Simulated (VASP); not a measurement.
## Single-point calculation of Si₈HO₁₆ (part 1 of 3)

The run: single-point calculation of Si₈HO₁₆ (defect cell, 50 atoms in the cell). Method and program: Kohn-Sham DFT of a periodic cell, r2SCAN, VASP PAW PBE potentials, recommended, no spin polarisation (VASP 6.6.1).

The structure derives from an entry of the Crystallography Open Database.

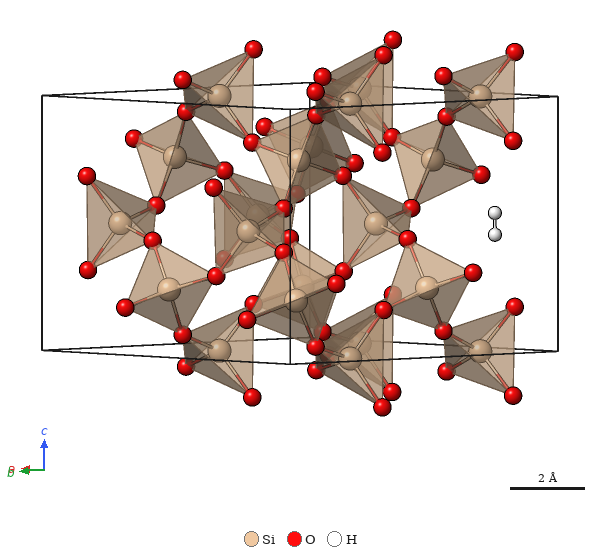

The input geometry (polyhedral view of the cell of the calculation, seen at an oblique angle; polyhedra are completed across the faces of the cell).

### INCAR
```
SYSTEM = Si8HO16
PREC = Accurate
ENCUT = 450
EDIFF = 1E-7
ISMEAR = 0
SIGMA = 0.02
LREAL = .FALSE.
LASPH = .TRUE.
NELM = 80
ALGO = Normal
ISIF = 2
LWAVE = .FALSE.
LCHARG = .FALSE.
METAGGA = R2SCAN
LMIXTAU = .TRUE.
```

### KPOINTS
```
regular mesh
0
G
  1 1 2
  0 0 0
```

### POSCAR
```
Si8HO16
1.0
    9.9640000000      0.0000000000      0.0000000000
    0.0000000000      9.9640000000      0.0000000000
    0.0000000000      0.0000000000      6.9630000000
Si O H
16 32 2
Direct
    0.1506395200      0.1506395200      0.0000000000
    0.0974646900      0.3987570900      0.2640236700
    0.3527322600      0.3527322600      0.5000000000
    0.3987570900      0.0974646900      0.7359763300
    0.1464893500      0.6403929100      0.9962370800
    0.0944306000      0.8908652200      0.2390843400
    0.3422302600      0.8391275300      0.4956481500
    0.4025021700      0.5948549500      0.7580892000
    0.6403929100      0.1464893500      0.0037629200
    0.5948549500      0.4025021700      0.2419108000
    0.8391275300      0.3422302600      0.5043518500
    0.8908652200      0.0944306000      0.7609156600
    0.6561097000      0.6561097000      0.0000000000
    0.5955967400      0.9005644700      0.2558786800
    0.8484063400      0.8484063400      0.5000000000
    0.9005644700      0.5955967400      0.7441213200
    0.1287337500      0.0421453200      0.1696319400
    0.1957050700      0.3798273300      0.4487402100
    0.3929239100      0.4392111100      0.6897039500
    0.3001828800      0.1375242500      0.9119246200
    0.3798273300      0.1957050700      0.5512597900
    0.4392111100      0.3929239100      0.3102960500
    0.1375242500      0.3001828800      0.0880753800
    0.0421453200      0.1287337500      0.8303680600
    0.1080272300      0.5514782000      0.1840836800
    0.1888087100      0.8493861700      0.4195847900
    0.3691822200      0.9440088500      0.6701061500
    0.3041032900      0.6205297500      0.9412935800
    0.3632761600      0.6879190100      0.5755260600
    0.4418169200      0.8667509400      0.3154064800
    0.1183202500      0.7959686700      0.0526693000
    0.0575679600      0.6025790300      0.8076677700
    0.6025790300      0.0575679600      0.1923322300
    0.6879190100      0.3632761600      0.4244739400
    0.8667509400      0.4418169200      0.6845935200
    0.7959686700      0.1183202500      0.9473307000
    0.8493861700      0.1888087100      0.5804152100
    0.9440088500      0.3691822200      0.3298938500
    0.6205297500      0.3041032900      0.0587064200
    0.5514782000      0.1080272300      0.8159163200
    0.6260982400      0.5562391700      0.1791672500
    0.6921367100      0.8720022700      0.4401481500
    0.8841265000      0.9396707800      0.6872777900
    0.8100544500      0.6379962700      0.9285106600
    0.8720022700      0.6921367100      0.5598518500
    0.9396707800      0.8841265000      0.3127222100
    0.6379962700      0.8100544500      0.0714893400
    0.5562391700      0.6260982400      0.8208327500
    0.1206117100      0.1239231100      0.5429543900
    0.1239231100      0.1206117100      0.4570456100
```

Machine: 1 thread of Intel Xeon (Sapphire Rapids), 64 GiB of memory available, shared host.

Run as:
```bash
cat potpaw_PBE.64/Si/POTCAR potpaw_PBE.64/O/POTCAR potpaw_PBE.64/H/POTCAR > POTCAR
mpirun -np 1 vasp_std > vasp.out
```

### OSZICAR
```
N       E                     dE             d eps       ncg     rms          rms(c)
DAV:   1     0.153719487794E+04    0.15372E+04   -0.12666E+05   636   0.138E+03
DAV:   2    -0.463346195907E+03   -0.20005E+04   -0.19629E+04   754   0.344E+02
DAV:   3    -0.608320817985E+03   -0.14497E+03   -0.14444E+03   704   0.101E+02
DAV:   4    -0.610751628949E+03   -0.24308E+01   -0.24234E+01   720   0.138E+01
DAV:   5    -0.610815117368E+03   -0.63488E-01   -0.63431E-01   728   0.207E+00    0.588E+01
DAV:   6    -0.519005384105E+03    0.91810E+02   -0.15221E+02   696   0.274E+01    0.325E+01
DAV:   7    -0.481286243378E+03    0.37719E+02   -0.88022E+00   720   0.104E+01    0.116E+01
DAV:   8    -0.517402072520E+03   -0.36116E+02   -0.14879E+01   672   0.101E+01    0.647E+00
DAV:   9    -0.477681068768E+03    0.39721E+02   -0.10898E+01   672   0.829E+00    0.261E+00
DAV:  10    -0.479511539907E+03   -0.18305E+01   -0.15368E+00   656   0.405E+00    0.207E+00
DAV:  11    -0.479652384385E+03   -0.14084E+00   -0.94496E-02   704   0.873E-01    0.138E+00
DAV:  12    -0.482424053619E+03   -0.27717E+01   -0.17914E+00   645   0.447E+00    0.532E-01
DAV:  13    -0.482615879846E+03   -0.19183E+00   -0.87650E-02   664   0.122E+00    0.416E-01
DAV:  14    -0.482642596269E+03   -0.26716E-01   -0.22292E-02   704   0.530E-01    0.133E-01
DAV:  15    -0.482667386844E+03   -0.24791E-01   -0.78944E-03   672   0.341E-01    0.913E-02
DAV:  16    -0.482674364358E+03   -0.69775E-02   -0.37325E-03   680   0.208E-01    0.727E-02
DAV:  17    -0.482675852946E+03   -0.14886E-02   -0.44652E-04   704   0.793E-02    0.367E-02
DAV:  18    -0.482676920536E+03   -0.10676E-02   -0.43302E-04   672   0.757E-02    0.326E-02
DAV:  19    -0.482677164065E+03   -0.24353E-03   -0.78984E-05   672   0.353E-02    0.144E-02
DAV:  20    -0.482677872161E+03   -0.70810E-03   -0.16845E-04   664   0.621E-02    0.845E-03
DAV:  21    -0.482677904076E+03   -0.31915E-04   -0.96554E-06   712   0.123E-02    0.519E-03
DAV:  22    -0.482677908052E+03   -0.39759E-05   -0.15063E-06   704   0.402E-03    0.415E-03
DAV:  23    -0.482677907908E+03    0.14362E-06   -0.25711E-06   664   0.554E-03    0.231E-03
DAV:  24    -0.482677909408E+03   -0.15005E-05   -0.29091E-07   480   0.190E-03    0.104E-03
DAV:  25    -0.482677910218E+03   -0.81002E-06   -0.17334E-07   408   0.182E-03    0.125E-03
DAV:  26    -0.482677911115E+03   -0.89701E-06   -0.24131E-07   440   0.188E-03    0.754E-04
DAV:  27    -0.482677911075E+03    0.40927E-07   -0.11992E-07   456   0.104E-03
   1 F= -.48267791E+03 E0= -.48267791E+03  d E =-.443063E-20
```

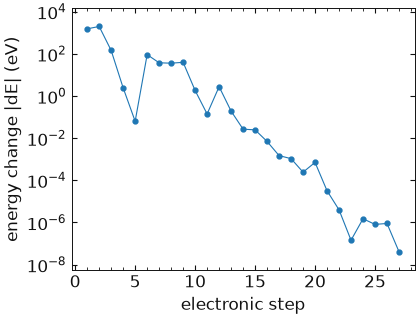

Convergence of the self-consistent field: energy change |dE| against the electronic step. It takes 27 electronic steps. The density is held fixed in the first few steps, and dE rises again when its update begins.

### Parts of OUTCAR
```
SYSTEM = Si8HO16
   PREC = Accurate
   ENCUT = 450
   EDIFF = 1E-7
   ISMEAR = 0
   LREAL = .FALSE.
   LASPH = .TRUE.
   NELM = 80
   ISIF = 2
   METAGGA = R2SCAN

 ion  position               nearest neighbor table
   1  0.151  0.151  0.000-  17 1.62  24 1.62  23 1.62  20 1.62   2 3.13   4 3.13   6 3.13  12 3.13

   2  0.097  0.399  0.264-  23 1.62  38 1.62  25 1.62  18 1.63   3 3.06   5 3.08  11 3.12   1 3.13

   3  0.353  0.353  0.500-  19 1.63  22 1.63  21 1.63  18 1.63   8 3.05  10 3.05   2 3.06   4 3.06

   4  0.399  0.097  0.736-  20 1.62  27 1.62  40 1.62  21 1.63   3 3.06   9 3.08   7 3.12   1 3.13

   5  0.146  0.640  0.996-  31 1.62  25 1.63  32 1.63  28 1.63  16 3.05   6 3.06   8 3.08   2 3.08

   6  0.094  0.891  0.239-  17 1.62  26 1.62  31 1.62  46 1.63   5 3.06  15 3.08   7 3.09   1 3.13

   7  0.342  0.839  0.496-  29 1.62  26 1.62  30 1.62  27 1.62  14 3.09   6 3.09   8 3.10   4 3.12

   8  0.403  0.595  0.758-  29 1.62  48 1.62  19 1.63  28 1.63   3 3.05   5 3.08  13 3.10   7 3.10

   9  0.640  0.146  0.004-  36 1.62  40 1.63  33 1.63  39 1.63  14 3.05  12 3.06  10 3.08   4 3.08

  10  0.595  0.403  0.242-  34 1.62  41 1.62  22 1.63  39 1.63   3 3.05   9 3.08  13 3.10  11 3.10

  11  0.839  0.342  0.504-  34 1.62  37 1.62  35 1.62  38 1.62  16 3.09  12 3.09  10 3.10   2 3.12

  12  0.891  0.094  0.761-  24 1.62  37 1.62  36 1.62  43 1.63   9 3.06  15 3.08  11 3.09   1 3.13

  13  0.656  0.656  0.000-  44 1.62  47 1.62  41 1.62  48 1.62  14 3.08  16 3.08   8 3.10  10 3.10

  14  0.596  0.901  0.256-  30 1.62  47 1.62  33 1.63  42 1.63   9 3.05  13 3.08  15 3.08   7 3.09

  15  0.848  0.848  0.500-  42 1.63  45 1.63  43 1.63  46 1.63   6 3.08  12 3.08  14 3.08  16 3.08

  16  0.901  0.596  0.744-  35 1.62  44 1.62  32 1.63  45 1.63   5 3.05  13 3.08  15 3.08  11 3.09

  17  0.129  0.042  0.170-   1 1.62   6 1.62
  18  0.196  0.380  0.449-   2 1.63   3 1.63
  19  0.393  0.439  0.690-   8 1.63   3 1.63
  20  0.300  0.138  0.912-   1 1.62   4 1.62
  21  0.380  0.196  0.551-   4 1.63   3 1.63
  22  0.439  0.393  0.310-  10 1.63   3 1.63
  23  0.138  0.300  0.088-   1 1.62   2 1.62
  24  0.042  0.129  0.830-   1 1.62  12 1.62
  25  0.108  0.551  0.184-   2 1.62   5 1.63
  26  0.189  0.849  0.420-   7 1.62   6 1.62
  27  0.369  0.944  0.670-   4 1.62   7 1.62
  28  0.304  0.621  0.941-   5 1.63   8 1.63
  29  0.363  0.688  0.576-   7 1.62   8 1.62
  30  0.442  0.867  0.315-  14 1.62   7 1.62
  31  0.118  0.796  0.053-   6 1.62   5 1.62
  32  0.058  0.603  0.808-  16 1.63   5 1.63
  33  0.603  0.058  0.192-  14 1.63   9 1.63
  34  0.688  0.363  0.424-  11 1.62  10 1.62
  35  0.867  0.442  0.685-  16 1.62  11 1.62
  36  0.796  0.118  0.947-  12 1.62   9 1.62
  37  0.849  0.189  0.580-  11 1.62  12 1.62
  38  0.944  0.369  0.330-   2 1.62  11 1.62
  39  0.621  0.304  0.059-   9 1.63  10 1.63
  40  0.551  0.108  0.816-   4 1.62   9 1.63
  41  0.626  0.556  0.179-  10 1.62  13 1.62
  42  0.692  0.872  0.440-  14 1.63  15 1.63
  43  0.884  0.940  0.687-  12 1.63  15 1.63
  44  0.810  0.638  0.929-  13 1.62  16 1.62
  45  0.872  0.692  0.560-  16 1.63  15 1.63
  46  0.940  0.884  0.313-   6 1.63  15 1.63
  47  0.638  0.810  0.071-  13 1.62  14 1.62
  48  0.556  0.626  0.821-   8 1.62  13 1.62
  49  0.121  0.124  0.543-  50 0.60
  50  0.124  0.121  0.457-  49 0.60

  LATTYP: Found a simple tetragonal cell.
 ALAT       =     9.9640000000
 C/A-ratio  =     0.6988157367

  Lattice vectors:

 A1 = (   9.9640000000,   0.0000000000,   0.0000000000)
 A2 = (   0.0000000000,   9.9640000000,   0.0000000000)
 A3 = (   0.0000000000,   0.0000000000,   6.9630000000)

Analysis of symmetry for initial positions (statically):
=====================================================================
 Subroutine PRICEL returns:
 Original cell was already a primitive cell.

 Routine SETGRP: Setting up the symmetry group for a
 simple tetragonal supercell.

 Subroutine GETGRP returns: Found  2 space group operations
 (whereof  2 operations were pure point group operations)
 out of a pool of 16 trial point group operations.

The static configuration has the point symmetry C_2 .

Analysis of symmetry for dynamics (positions and initial velocities):
=====================================================================
 Subroutine PRICEL returns:
 Original cell was already a primitive cell.

 Routine SETGRP: Setting up the symmetry group for a
 simple tetragonal supercell.

 Subroutine GETGRP returns: Found  2 space group operations
 (whereof  2 operations were pure point group operations)
 out of a pool of 16 trial point group operations.

The dynamic configuration has the point symmetry C_2 .

 Subroutine INISYM returns: Found  2 space group operations
 (whereof  2 operations are pure point group operations),
 and found     1 'primitive' translations

----------------------------------------------------------------------------------------

                                     Primitive cell

  volume of cell :     691.2957

  direct lattice vectors                    reciprocal lattice vectors
     9.964000000  0.000000000  0.000000000     0.100361301  0.000000000  0.000000000
     0.000000000  9.964000000  0.000000000     0.000000000  0.100361301  0.000000000
     0.000000000  0.000000000  6.963000000     0.000000000  0.000000000  0.143616257

  length of vectors
     9.964000000  9.964000000  6.963000000     0.100361301  0.100361301  0.143616257

  position of ions in fractional coordinates (direct lattice)
     0.150639520  0.150639520  0.000000000
     0.097464690  0.398757090  0.264023670
     0.352732260  0.352732260  0.500000000
     0.398757090  0.097464690  0.735976330
     0.146489350  0.640392910  0.996237080
     0.094430600  0.890865220  0.239084340
     0.342230260  0.839127530  0.495648150
     0.402502170  0.594854950  0.758089200
     0.640392910  0.146489350  0.003762920
     0.594854950  0.402502170  0.241910800
     0.839127530  0.342230260  0.504351850
     0.890865220  0.094430600  0.760915660
     0.656109700  0.656109700  0.000000000
     0.595596740  0.900564470  0.255878680
     0.848406340  0.848406340  0.500000000
     0.900564470  0.595596740  0.744121320
     0.128733750  0.042145320  0.169631940
     0.195705070  0.379827330  0.448740210
     0.392923910  0.439211110  0.689703950
     0.300182880  0.137524250  0.911924620
     0.379827330  0.195705070  0.551259790
     0.439211110  0.392923910  0.310296050
     0.137524250  0.300182880  0.088075380
     0.042145320  0.128733750  0.830368060
     0.108027230  0.551478200  0.184083680
     0.188808710  0.849386170  0.419584790
     0.369182220  0.944008850  0.670106150
     0.304103290  0.620529750  0.941293580
     0.363276160  0.687919010  0.575526060
     0.441816920  0.866750940  0.315406480
     0.118320250  0.795968670  0.052669300
     0.057567960  0.602579030  0.807667770
     0.602579030  0.057567960  0.192332230
     0.687919010  0.363276160  0.424473940
     0.866750940  0.441816920  0.684593520
     0.795968670  0.118320250  0.947330700
     0.849386170  0.188808710  0.580415210
     0.944008850  0.369182220  0.329893850
     0.620529750  0.304103290  0.058706420
     0.551478200  0.108027230  0.815916320
     0.626098240  0.556239170  0.179167250
     0.692136710  0.872002270  0.440148150
     0.884126500  0.939670780  0.687277790
     0.810054450  0.637996270  0.928510660
     0.872002270  0.692136710  0.559851850
     0.939670780  0.884126500  0.312722210
     0.637996270  0.810054450  0.071489340
     0.556239170  0.626098240  0.820832750
     0.120611710  0.123923110  0.542954390
     0.123923110  0.120611710  0.457045610
```

Cost: the r2SCAN single point behind this (50 atoms in its input) took 18 min (wall time) on one MPI rank of Intel Xeon Platinum 8488C (Sapphire Rapids). The machine was shared with other jobs, which can slow a run.
